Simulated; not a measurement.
Band-structure calculation of Al₅Co₃Ni₂

- system: Al₅Co₃Ni₂ (P4/mmm, 10 atoms in the cell)
- method: DFT PBE, scalar-relativistic, plane waves, PAW, no spin polarisation

The structure was made by a generator, so it may or may not be a known phase. Figures and captions count atoms from 1; the log counts them from 0 in places.

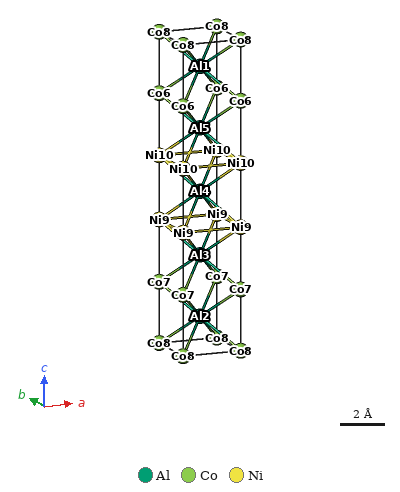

Fig. 1: The structure (ball-and-stick view of the cell of the calculation, seen slightly off an axis; atoms are numbered from 1 in the order of the input). An atom can appear more than once, as a periodic image.

Key numbers

- outcome: converged
- space group (tolerance 0.01 Å): P4/mmm (123)
- electrons treated: 102
- free energy: −29751.5416 eV
- Fermi energy: 14.135 eV
- gap on the k-point mesh: none (metallic)
- pressure: 0.01 GPa
- largest force (length of the vector): 0.007 eV/Å
- hardware: 4 threads of Arm Neoverse V1, 24 GiB of memory available, shared host
- wall time: 67 s (CPU time 4.4 min)
- peak memory: 1.2 GiB

Notes

The run has no spin polarisation, so a magnetic state may lie lower.

Input
```yaml
crystal:
  lattice:
    - [2.8455939257, 0.0, 0.0]
    - [0.0, 2.8455939257, 0.0]
    - [0.0, 0.0, 14.5829817271]
  atoms:
    - { symbol: Al, position: [0.5, 0.5, 0.9014459308] }
    - { symbol: Al, position: [0.5, 0.5, 0.0985540692] }
    - { symbol: Al, position: [0.5, 0.5, 0.2959777825] }
    - { symbol: Al, position: [0.5, 0.5, 0.5] }
    - { symbol: Al, position: [0.5, 0.5, 0.7040222175] }
    - { symbol: Co, position: [0.0, 0.0, 0.8030738779] }
    - { symbol: Co, position: [0.0, 0.0, 0.1969261221] }
    - { symbol: Co, position: [0.0, 0.0, 0.0] }
    - { symbol: Ni, position: [0.0, 0.0, 0.3970301082] }
    - { symbol: Ni, position: [0.0, 0.0, 0.6029698918] }
basis:
  ecutwfc: 420
kpoints:
  mp_grid: { grid: [14, 14, 4] }
  band_path:
    path:
      - [[0.0, 0.0, 0.0], [0.0, 0.5, 0.0], [0.5, 0.5, 0.0], [0.0, 0.0, 0.0], [0.0, 0.0, 0.5], [0.0, 0.5, 0.5], [0.5, 0.5, 0.5], [0.0, 0.0, 0.5]]
      - [[0.0, 0.5, 0.0], [0.0, 0.5, 0.5]]
      - [[0.5, 0.5, 0.0], [0.5, 0.5, 0.5]]
    npoints: 14
hamiltonian:
  xc: pbe
scf:
  occupations: { method: gaussian, width: 0.1 }
  n_extra_bands: 25
output:
  forces: true
  stress: true
  eigenvalues: true
  populations: true
  dos: { projected: true, de: 0.02, nscf_kmesh: { grid: [17, 17, 5] } }
  bader: true
  write_density: true
  write_potential: true
  elf: true
  volumetric_format: npy
checkpoint:
  read: start.run
  write: ck
  compress: false
  write_wavefunctions: false
  write_every: 100000
```

Launched with:
```bash
dft run input.yaml --threads 4 --pin off --max-ram 8192MiB --backend cpu --events-out ev --progress --plain --runs-dir out
```

Output
```
Warning: checkpoint.read: spin treatment differs: saved collinear, current unpolarized; the saved charge density seeds this run and the saved magnetisation is not carried: this deck is unpolarised; the saved density holds an absolute magnetisation of 4.2e-7 μB; saved orbitals and DFT+U occupations are not carried; the saved PAW projector densities are carried summed over spin
scf.n_extra_bands = 25 over 51 filled bands (N_el = 102.0): the run solves 76 bands
Engine: dft, aarch64-unknown-linux-gnu
Pseudopotentials: kind: paw
Pseudopotential: Al, paw, valence charge 3, recommended cutoff 420 eV (normal), Al.paw
Pseudopotential: Co, paw, valence charge 17, recommended cutoff 420 eV (normal), Co.paw
Pseudopotential: Ni, paw, valence charge 18, recommended cutoff 420 eV (normal), Ni.paw
Functional definition: PBE
  parameter kappa = 0.804
  parameter beta = 0.06672455060314922
  exchange = pbe_x(kappa = kappa, mu = beta*pi^2/3)
  correlation = pbe_c(beta = beta)
Crystal: 10 atoms, lattice volume = 118.084 Å³
Basis set: ecut = 420 eV, 2333 PW (Γ), exchange–correlation on 40×40×200 points (8 copies of the dense FFT grid, shifted against one another)
Bands: 76, of which v1, the nominal top of the filled ones, is band 51 counted from 1 (50 counted from 0)
Symmetry: 16 space group operations
Space group: P4/mmm (ITA 123), of the structure as read, at distance tolerance 4.9e-5 Å
k-points: 108 of 784
Non-local potential: Al, projectors of the file, l = 0: 2, l = 1: 2, l = 2: 1
Non-local potential: Co, projectors of the file, l = 0: 3, l = 1: 2, l = 2: 3, l = 3: 1
Non-local potential: Ni, projectors of the file, l = 0: 3, l = 1: 2, l = 2: 3, l = 3: 1
PAW form: soft (Blöchl's): semilocal exchange-correlation on the pseudo side does not see the compensation charge
PAW one-centre angular grid: Al, 110 points (default); XC on 64 Gauss nodes
PAW one-centre angular grid: Co, 590 points (default); XC on 64 Gauss nodes
PAW one-centre angular grid: Ni, 590 points (default); XC on 64 Gauss nodes
Initial density: read from a saved state, or passed on in memory by an earlier SCF of this step, an earlier step, the calling program or the single point that the run made first
Initial wavefunctions: pseudopotential atomic-orbital guess
Functional: x = pbe(κ = 0.804, μ = 0.2195149727645171), c = pbe(β = 0.06672455060314922)
iter 1 solved again at ethr=7.09e-7 eV; its pass at ethr=3.10e-3 eV (dr2=7.23e-4 eV) is discarded
SCF iter   1: F=—  HF=-29751.541322 eV  |F-HF|=—  |Δ(HF+E_count)|=         —  Δρ=4.70e-6  dr2=2.31e-8  ethr=7.09e-7  ⟨swp⟩=5.4  Hψ=55018  notcnv=0  defer=3
eigensolver tolerance schedule: the retry pair's looser diagonalisation over-reported the residual by 31255.09 of it (diagonalisation noise at an unbounded share of the residual, at the tolerance the schedule requests for it); recorded, not acted on — ethr = c·dr2/N_el stays at c = 1.0e-1
preconditioner: auto → Kerker (q_TF=auto, 2.663 Å⁻¹)  [metal: Δε(μ)=0.005 eV  Ē_g=9.631 eV  σ=0.100 eV  W_gap=0.03  n_scr=40 (ndim 8)  ℏωp=26.9 eV  f_vac=0.000  D(μ)=4.11/eV (n_scr^D=30)]
SCF iter   2: F=—  HF=-29751.541577 eV  |F-HF|=—  |Δ(HF+E_count)|=   2.55e-4  Δρ=2.05e-6  dr2=2.36e-9  ethr=2.27e-11  ⟨swp⟩=11.4  Hψ=65252  notcnv=0
iter 3 did not close the SCF: its close was put off for the readings that it lacked (scf_convergence_deferred on its scf_iter line)
SCF iter   3: F=-29751.541577 eV  HF=-29751.541577 eV  |F-HF|=5.93e-10  |Δ(HF+E_count)|=  1.02e-10  Δρ=1.35e-6  dr2=1.35e-9  ethr=2.32e-12  ⟨swp⟩=1.0  Hψ=7769  notcnv=0
iter 4 did not close the SCF: its close was put off for the readings that it lacked (scf_convergence_deferred on its scf_iter line)
SCF iter   4: F=-29751.541577 eV  HF=-29751.541577 eV  |F-HF|=3.46e-10  |Δ(HF+E_count)|=  4.73e-11  Δρ=8.15e-7  dr2=6.58e-10  ethr=1.32e-12  ⟨swp⟩=1.0  Hψ=7769  notcnv=0
iter 5 did not close the SCF: its close was put off for the readings that it lacked (scf_convergence_deferred on its scf_iter line)
SCF iter   5: F=-29751.541577 eV  HF=-29751.541577 eV  |F-HF|=2.26e-10  |Δ(HF+E_count)|=  3.64e-12  Δρ=6.23e-7  dr2=4.03e-10  ethr=1.00e-12  ⟨swp⟩=1.0  Hψ=7769  notcnv=0
iter 6 did not close the SCF: its close was put off for the readings that it lacked (scf_convergence_deferred on its scf_iter line)
SCF iter   6: F=-29751.541577 eV  HF=-29751.541577 eV  |F-HF|=1.06e-10  |Δ(HF+E_count)|=  7.28e-12  Δρ=4.42e-7  dr2=2.04e-10  ethr=1.00e-12  ⟨swp⟩=1.0  Hψ=7769  notcnv=0
SCF iter   7: F=-29751.541577 eV  HF=-29751.541577 eV  |F-HF|=9.46e-11  |Δ(HF+E_count)|=  7.28e-12  Δρ=3.86e-7  dr2=1.55e-10  ethr=1.00e-12  ⟨swp⟩=3.2  Hψ=26847  notcnv=0
SCF 1 converged in 7 iterations: F = -29751.541577 eV  dr2 = 1.55e-10
  greatest PAW one-centre occupation: 1.001 electrons in one spin orbital (limit 2), on the Ni atom at site 9 (counted from 0), in its partial waves of l = 1
```

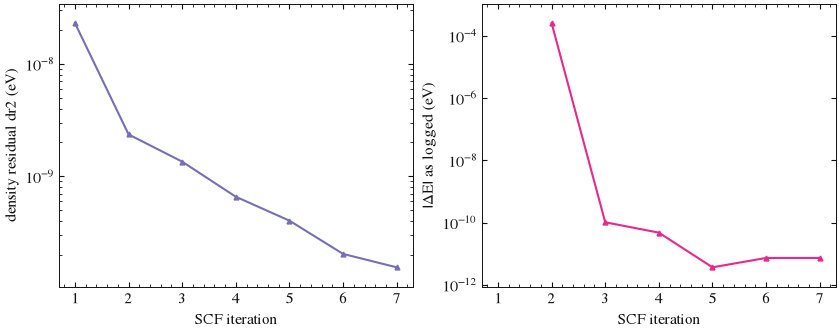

Fig. 2: Convergence of the self-consistent field: density residual dr2 and size of the energy change against the SCF iteration. The residual falls at every step.

```
NSCF: frozen V_eff on 129 k-points
NSCF: frozen V_eff on 135 k-points
SCF converged after 7 iterations
Free energy (F): -29751.541577 eV
Harris-Foulkes:  -29751.541577 eV  (|F-HF|=9.46e-11)
Internal energy: -29751.521020 eV  (E = F + TS)
E sigma→0 (E₀):  -29751.531298 eV
Entropy (-TS):   -0.020557 eV (-2.056 meV/atom)
Fermi energy:    14.134826 eV
--- Per-component energies (eV) ---
  E_band       = -1534.419254
  E_kinetic    = 2070.671356
  E_local      = -19965.092827  (includes V_loc(G=0)·N_el)
  E_nonlocal   = 2694.920237
  E_hartree    = 8608.862036
  E_xc         = -854.288729
  E_vxc        = -991.025436  (∫ρ·V_xc dr)
  E_paw        = -10156.282049  (= ΣΔE_a)
  E_vpaw       = -2561.616491  (= ΣTr[D̂ρ^β])
  E_aug_tail   = 0.001114  (compensation charges beyond the density's cutoff)
  E_ewald      = -12150.312159
  E_smearing   = -0.020557  (= −TS)
  E_closure    = -0.000000  (closes the sum)
  Σ components = -29751.541577   (vs F -29751.541577, Δ=0.00e0)
--- Forces (eV/Å), atoms counted from 1 ---
  atom   1  Al     0.00000000     0.00000000    -0.00576560
  atom   2  Al    -0.00000000     0.00000000     0.00576560
  atom   3  Al     0.00000000     0.00000000     0.00514845
  atom   4  Al     0.00000000    -0.00000000     0.00000000
  atom   5  Al    -0.00000000     0.00000000    -0.00514845
  atom   6  Co    -0.00000000     0.00000000     0.00691322
  atom   7  Co     0.00000000     0.00000000    -0.00691322
  atom   8  Co    -0.00000000    -0.00000000     0.00000000
  atom   9  Ni     0.00000000     0.00000000    -0.00748904
  atom  10  Ni    -0.00000000     0.00000000     0.00748904
  max |Σ_I F_I| component: 1.73e-18 eV/Å
--- Stress (GPa, compression-positive) ---
        0.028729      -0.000000      -0.000000
       -0.000000       0.028729       0.000000
       -0.000000       0.000000      -0.032933
  P = ⅓ Tr σ = 0.0082 GPa (0.082 kbar)
--- Band table (eV; the first three rows and the last of 108) ---
  k-point 0: bands = ["-89.1486", "-89.1482", "-80.5514", "-80.5430", "-80.5429", "-49.5568", "-49.5568", "-49.5563", "-49.5563", "-49.5485", "-49.5416", "-43.8638", "-43.8493", "-43.8493", "-43.8453", "-43.8453", "-43.8450", "-43.8450", "-43.8382", "-43.8307", "3.0830", "3.7994", "3.8018", "5.8447", "5.8571", "8.7903", "8.8451", "10.7853", "10.8852", "11.0200", "11.1613", "11.1966", "11.3292", "11.5559", "11.7228", "12.1223", "12.1223", "12.3572", "12.3572", "12.6643", "12.6643", "12.7136", "12.7445", "12.9357", "12.9357", "13.2324", "13.2324", "13.3797", "13.4207", "13.4552", "13.6489", "14.3130", "15.9516", "15.9532", "19.3431", "20.1791", "20.1791", "21.1014", "21.1014", "21.1080", "21.1080", "22.3628", "22.4583", "22.4627", "22.5092", "22.6860", "22.8291", "23.4353", "23.4353", "23.4444", "23.4444", "25.5377", "25.5744", "26.7824", "26.7824", "27.0204"]
  k-point 1: bands = ["-89.1486", "-89.1482", "-80.5514", "-80.5430", "-80.5429", "-49.5568", "-49.5568", "-49.5563", "-49.5563", "-49.5485", "-49.5416", "-43.8638", "-43.8493", "-43.8493", "-43.8453", "-43.8453", "-43.8450", "-43.8450", "-43.8382", "-43.8307", "3.1279", "3.4895", "4.1966", "5.2278", "6.5317", "8.0588", "9.5318", "10.5670", "10.9645", "11.0222", "11.1661", "11.1860", "11.3440", "11.5465", "11.7258", "12.1204", "12.1204", "12.3651", "12.3651", "12.6492", "12.6492", "12.7136", "12.7445", "12.9494", "12.9494", "13.2277", "13.2277", "13.3797", "13.4207", "13.4552", "13.6564", "14.3944", "15.1936", "16.8833", "18.8881", "20.2402", "20.2402", "20.7135", "20.7135", "21.5837", "21.5837", "22.3628", "22.4628", "22.5091", "22.6863", "22.7620", "22.7620", "22.8290", "22.9091", "24.1467", "24.1467", "24.7533", "26.0204", "26.0204", "26.2277", "27.3755"]
  k-point 2: bands = ["-89.1486", "-89.1482", "-80.5514", "-80.5430", "-80.5429", "-49.5568", "-49.5568", "-49.5563", "-49.5563", "-49.5485", "-49.5416", "-43.8638", "-43.8493", "-43.8493", "-43.8453", "-43.8453", "-43.8450", "-43.8450", "-43.8382", "-43.8307", "3.2453", "3.2831", "4.6616", "4.6865", "7.1416", "7.4194", "10.1307", "10.1363", "10.9950", "11.0245", "11.1710", "11.1765", "11.3582", "11.5366", "11.7286", "12.1186", "12.1186", "12.3736", "12.3736", "12.6343", "12.6343", "12.7136", "12.7445", "12.9627", "12.9627", "13.2226", "13.2226", "13.3797", "13.4207", "13.4552", "13.6639", "14.6495", "14.6946", "17.7366", "18.1102", "20.4067", "20.4067", "20.4361", "20.4361", "22.1370", "22.1370", "22.1419", "22.1419", "22.3628", "22.4628", "22.5089", "22.6866", "22.8288", "23.7342", "23.9070", "24.6362", "24.6362", "25.4784", "25.4784", "26.8142", "26.8214"]
  k-point 107: bands = ["-89.1452", "-89.1449", "-80.5452", "-80.5368", "-80.5367", "-49.5806", "-49.5806", "-49.5800", "-49.5800", "-49.5438", "-49.5372", "-43.8878", "-43.8878", "-43.8837", "-43.8837", "-43.8833", "-43.8833", "-43.8556", "-43.8305", "-43.8234", "9.0723", "9.0946", "9.6868", "9.7268", "10.1691", "10.1691", "10.1828", "10.4551", "10.4551", "10.4602", "10.4602", "11.1222", "11.1617", "11.1617", "11.2373", "11.2373", "11.2997", "12.3714", "12.5923", "12.6622", "12.6622", "12.9738", "12.9738", "13.2136", "13.2231", "13.7002", "13.9671", "13.9812", "13.9918", "14.6311", "14.6311", "14.6790", "14.6790", "15.9240", "16.2627", "16.3007", "16.3775", "16.3775", "16.6146", "16.6369", "16.9411", "17.3879", "17.7401", "17.7456", "18.0819", "18.9854", "18.9854", "19.3091", "21.2575", "21.2655", "21.6728", "21.6728", "21.7513", "21.7513", "22.4742", "24.8101"]
--- Löwdin populations: 10 sites ---
  site symbol       q [e]
     0     Al      3.2020
     1     Al      3.2020
     2     Al      3.2466
     3     Al      3.3045
     4     Al      3.2466
     5     Co     16.6204
     6     Co     16.6204
     7     Co     16.6208
     8     Ni     17.5174
     9     Ni     17.5174
  spilling = 0.008843 (of n_electrons = 102.000000)
--- Bader charges: 10 sites ---
  site symbol  charge [e]  shift [e]
     0     Al      1.8258     0.0001
     1     Al      1.8258     0.0001
     2     Al      1.7627     0.0001
     3     Al      1.6490     0.0002
     4     Al      1.7627     0.0001
     5     Co     -1.8554     0.0001
     6     Co     -1.8554     0.0001
     7     Co     -1.8224     0.0001
     8     Ni     -1.6463     0.0002
     9     Ni     -1.6463     0.0002
  estimated error of the sums over rays = 4.3e-4 e
```

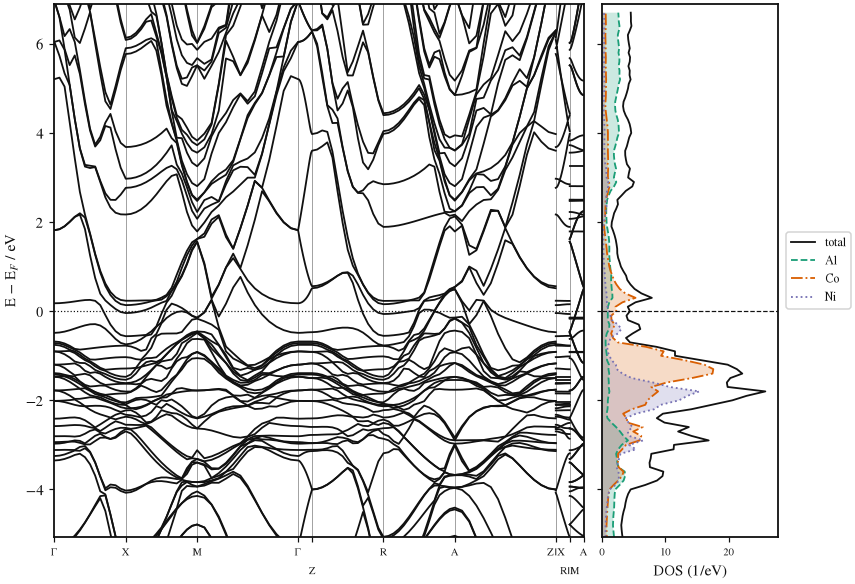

Fig. 3: Band structure along Γ–X–M–Γ–Z–R–A–Z|X–R|M–A and density of states (projected on Löwdin-orthogonalised atomic shells), with energies from the Fermi level. Bands cross the Fermi level: a metal at this level of theory.

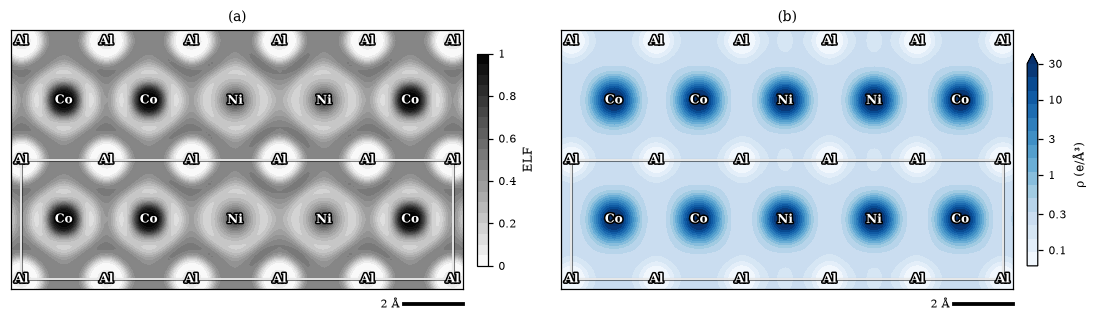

Fig. 4: (a) ELF; (b) valence charge density (pseudo) on the (11̄0) plane of the conventional cell. Al–Co (2.47 Å): the density is about 0.32 e/Å³ at the midpoint; the ELF is about 0.40 at the midpoint; no shared electron pair. Al–Ni (2.49 Å): the density is about 0.3 e/Å³ at the midpoint; the ELF is about 0.40 at the midpoint; no localised pair between them. Away from the nuclei the density in this plane falls to 0.2 e/Å³ at its lowest. The strong features right at Co and Ni lie inside the PAW spheres (semicore, d or f shells) and say nothing about bonding. The fields are those of the smooth PAW valence density.

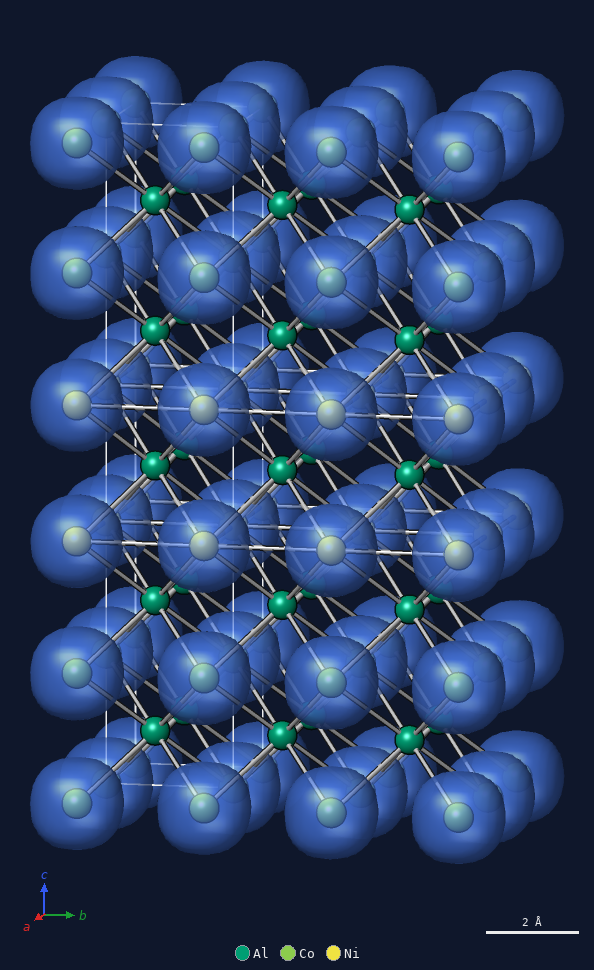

Fig. 5: Isosurface of the valence electron density at 0.4 e/Å³ (blue), seen slightly off an axis. Sticks mark near contacts. The outline is the cell set on symmetry axes. At this value the density breaks into separate islands; it holds about 75 % of the electrons treated as valence (semicore included). It is pinched off along the Al–Co (2.47 Å), Al–Ni (2.49 Å) and Ni–Ni (2.85 Å) contacts. On the grid the lowest density along these lines, outside the cores, is 0.26 e/Å³ (Al–Co, 2.47 Å), 0.24 e/Å³ (Al–Ni, 2.49 Å) and 0.24 e/Å³ (Ni–Ni, 2.85 Å).

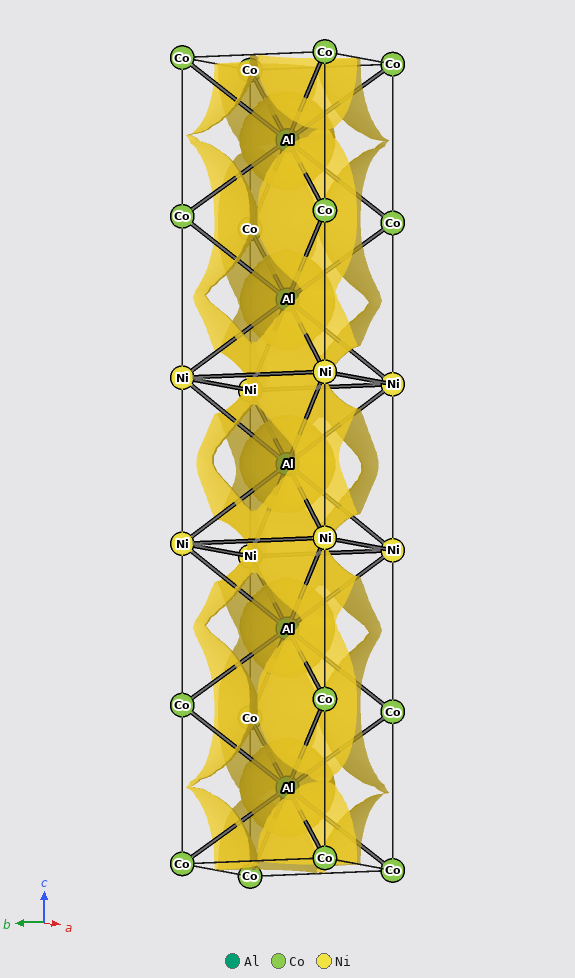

Fig. 6: Isosurface of the electron localisation function at 0.4 (yellow), seen at an oblique angle. Core shells and regions of very low density are left out. Sticks mark near contacts. The outline is the cell set on symmetry axes. The ELF exceeds this value in one network that runs through the whole crystal, counted in one cell of 10 atoms. Along the contacts the grid gives the following. Al–Co (2.47 Å): the ELF is about 0.40 at the midpoint (no localised pair between them). Al–Ni (2.49 Å): the ELF is about 0.40 at the midpoint; no localised pair between them.
